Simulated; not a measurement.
## Geometry relaxation of HBr

- system: HBr
- method: RKS PBE0-D4/def2-TZVP

Figures and captions count atoms from 1; the log counts them from 0 in places.

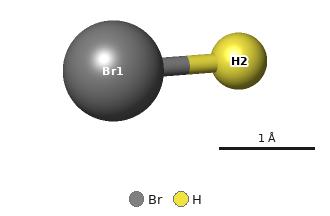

Figure 1. The input geometry (ball-and-stick view, seen at a tilt; atoms are numbered from 1 in the order of the input). Bond lengths as drawn: Br–H 1.44 Å.

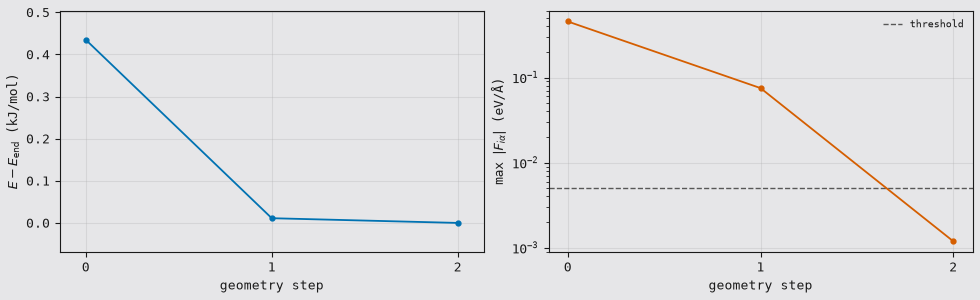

Figure 2. Progress of the relaxation, step by step (the first geometry is step 0 here and step 1 in the log). The largest moves after the best rigid fit, 0.009 Å, are those of Br1 and H2. By element the largest moves are H 0.009 Å, Br 0.009 Å. Among the contacts that change: Br1–H2 1.439 → 1.421 Å. The energy falls by 0.43 kJ/mol in 2 geometry steps. The largest force component goes from 0.46 to 0.0012 eV/Å. (Atoms are counted from 1 in the order of the input.)

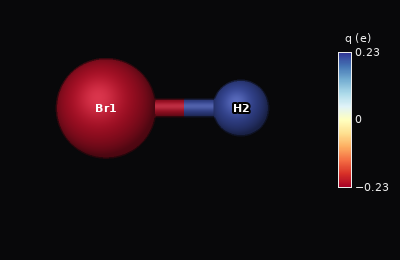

Figure 3. Mulliken charges, as the colour of each atom (ball-and-stick view, seen at a tilt; atoms are numbered from 1 in the order of the input; Mulliken charges depend strongly on the basis). By element: Br −0.22 and H +0.22 e.

The input and output of the run follow.

### Input file
```yaml
crystal:
  periodic: [false, false, false]
  atoms:
    - {symbol: Br, position_ang: [1.060035, -0.843168, -2.306676]}
    - {symbol: H, position_ang: [-0.335870, -1.173108, -2.185880]}
basis:
  gaussian: {orbitals: def2-TZVP}
hamiltonian: {xc: pbe0, dispersion: d4}
relax: {f_tol: 0.005, max_steps: 200}
```

Launch command:
```bash
dft run in.yaml --threads 8 --pin off --events-out ev --progress --plain --max-ram 19148MiB
```

### Log
```
Functional definition: PBE0
  name "PBE0"
  cite "Adamo & Barone, J. Chem. Phys. 110, 6158 (1999) doi:10.1063/1.478522"
  cite "Perdew, Burke & Ernzerhof, Phys. Rev. Lett. 77, 3865 (1996) doi:10.1103/PhysRevLett.77.3865"
  parent pbe
  parameter a = 0.25
  parameter kappa = 0.804
  parameter beta = 0.06672455060314922
  exchange = (1 - a)*pbe_x(kappa = kappa, mu = beta*pi^2/3) + a*exact_x
  correlation = pbe_c(beta = beta)
457 factors; their error is unknown
mean field evaluation 1: about -70054.0235 eV, gradient 6.5e0 eV
mean field evaluation 2: about -70054.0884 eV, gradient 3.7e0 eV
mean field evaluation 4: about -70054.1283 eV, gradient 6.9e-2 eV
mean field evaluation 8: about -70054.5683 eV, gradient 2.7e-3 eV
mean field -70054.56826976 eV, -2574.4578992220 hartree, gradient 2.8e-5 eV, S^2 0.000000; 0 other end points of the search recorded, 0 dependent functions left out
the calculation of the forces begins
reference -70054.56828706 eV, -2574.4578998576 hartree; 18, 18 occupied and 36, 36 virtual orbitals, 457 factors
relax step   1: F+E_penalty+E_count = -70054.57379533 eV  Δ(F+E_penalty+E_count) = +0.000e0 eV  max|allowed force component| = 4.552e-1 eV/Å  Δτ_max = 0.0000 Å  (23 SCF iters, accepted)
these checks for a lower state are left out or cut short: starts, cluster_reference, orbital_swaps, neighbouring_geometries, increment
457 factors; their error is unknown
mean field evaluation 16: about -70054.1321 eV, gradient 9.4e-4 eV
mean field -70054.57266481 eV, -2574.4580607371 hartree, gradient 9.2e-6 eV, S^2 0.000000; 0 other end points of the search recorded, 0 dependent functions left out
the calculation of the forces begins
reference -70054.57268209 eV, -2574.4580613721 hartree; 18, 18 occupied and 36, 36 virtual orbitals, 457 factors
relax step   2: F+E_penalty+E_count = -70054.57818513 eV  Δ(F+E_penalty+E_count) = -4.390e-3 eV  max|allowed force component| = 7.512e-2 eV/Å  Δτ_max = 0.0080 Å  (28 SCF iters, accepted)
these checks for a lower state are left out or cut short: starts, cluster_reference, orbital_swaps, neighbouring_geometries, increment
457 factors; their error is unknown
mean field -70054.57278215 eV, -2574.4580650489 hartree, gradient 9.1e-6 eV, S^2 0.000000; 0 other end points of the search recorded, 0 dependent functions left out
the calculation of the forces begins
reference -70054.57279942 eV, -2574.4580656838 hartree; 18, 18 occupied and 36, 36 virtual orbitals, 457 factors
relax step   3: F+E_penalty+E_count = -70054.57830145 eV  Δ(F+E_penalty+E_count) = -1.163e-4 eV  max|allowed force component| = 1.192e-3 eV/Å  Δτ_max = 0.0015 Å  (29 SCF iters, accepted)
457 factors; their error is unknown
mean field evaluation 32: about -70054.1322 eV, gradient 1.2e-4 eV
mean field -70054.57278215 eV, -2574.4580650489 hartree, gradient 9.1e-6 eV, S^2 0.000000; 1 other end points of the search recorded, 0 dependent functions left out
the calculation of the forces begins
reference -70054.57279942 eV, -2574.4580656838 hartree; 18, 18 occupied and 36, 36 virtual orbitals, 457 factors
Total energy: -70054.57831873 eV, -2574.4582685145 hartree
Atom 0 at     1.050849    -0.845339    -2.305881 Å, force     0.001192     0.000282    -0.000103 eV/Å
Atom 1 at    -0.326684    -1.170937    -2.186675 Å, force    -0.001192    -0.000282     0.000103 eV/Å
Dipole moment:    -0.192334    -0.045461     0.016644 e Å
```

### Trajectory as extended XYZ (Å, eV, eV/Å), 3 frames, from step=1 to step=3
```
2
Properties=species:S:1:pos:R:3:forces:R:3 step=1 energy=-70054.57380
Br    1.0600   -0.8432   -2.3067   -0.4552  -0.1076   0.0394
H    -0.3359   -1.1731   -2.1859    0.4552   0.1076  -0.0394
2
Properties=species:S:1:pos:R:3:forces:R:3 step=2 energy=-70054.57819
Br    1.0523   -0.8450   -2.3060   -0.0751  -0.0178   0.0065
H    -0.3282   -1.1713   -2.1865    0.0751   0.0178  -0.0065
2
Properties=species:S:1:pos:R:3:forces:R:3 step=3 energy=-70054.57830
Br    1.0508   -0.8453   -2.3059    0.0012   0.0003  -0.0001
H    -0.3267   -1.1709   -2.1867   -0.0012  -0.0003   0.0001
```

### Summary

```json
{"quantity": "outcome", "value": "converged"}
{"quantity": "total energy", "value": "−70054.5783 eV"}
{"quantity": "mean-field energy", "value": "−70054.5728 eV"}
{"quantity": "dispersion energy", "value": "−0.0055 eV"}
{"quantity": "SCF solution under orbital rotations", "value": "stable"}
{"quantity": "largest force (length of the vector) at the end", "value": "0.001 eV/Å"}
{"quantity": "dipole moment", "value": "0.95 D"}
{"quantity": "hardware", "value": "8 threads of Arm Neoverse V1, 23 GiB of memory available, shared host"}
{"quantity": "wall time", "value": "0.7 s (CPU time 3.2 s)"}
{"quantity": "peak memory", "value": "0.54 GiB"}
```
